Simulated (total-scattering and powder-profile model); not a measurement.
# Al₂Ru: the same powder, randomly packed and textured

Al₂Ru in the orthorhombic space group Fddd, with a = 4.705 Å, b = 7.980 Å and c = 8.783 Å (computed by DFT). The lines were simulated for X-rays of 0.4592 Å, once for crystallites that point in all directions alike and once for a sample with a preferred orientation. Lines that stand closer than their width are drawn as one, and each pattern is scaled to its own strongest.

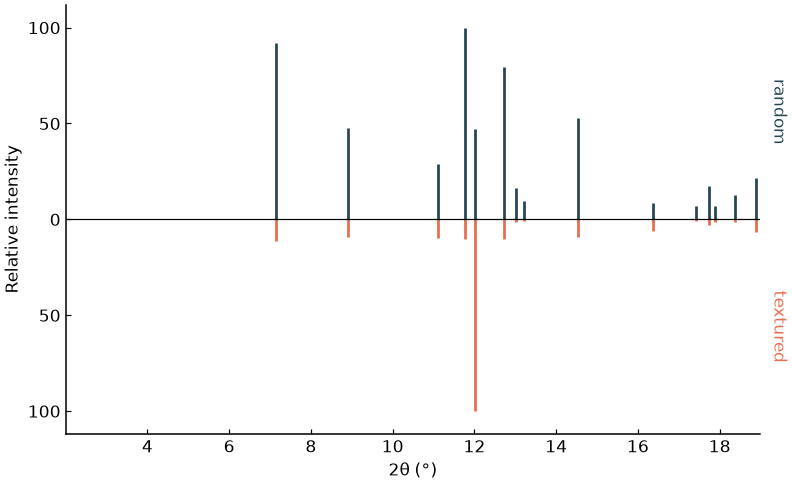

The clearest sign is the peak at 11.8°, (131): 100 % of the strongest in the random powder, 10 % in the textured one. The texture follows the March–Dollase function with parameter 0.5, under 1: crystallites lie mostly with (001) planes parallel to the sample's surface, as plates do, and reflections of planes near to them gain. Positions don't change, so such a pattern still fits the lattice but not the intensities that the structure alone would give. The run says nothing on whether this crystal structure is the stable one.
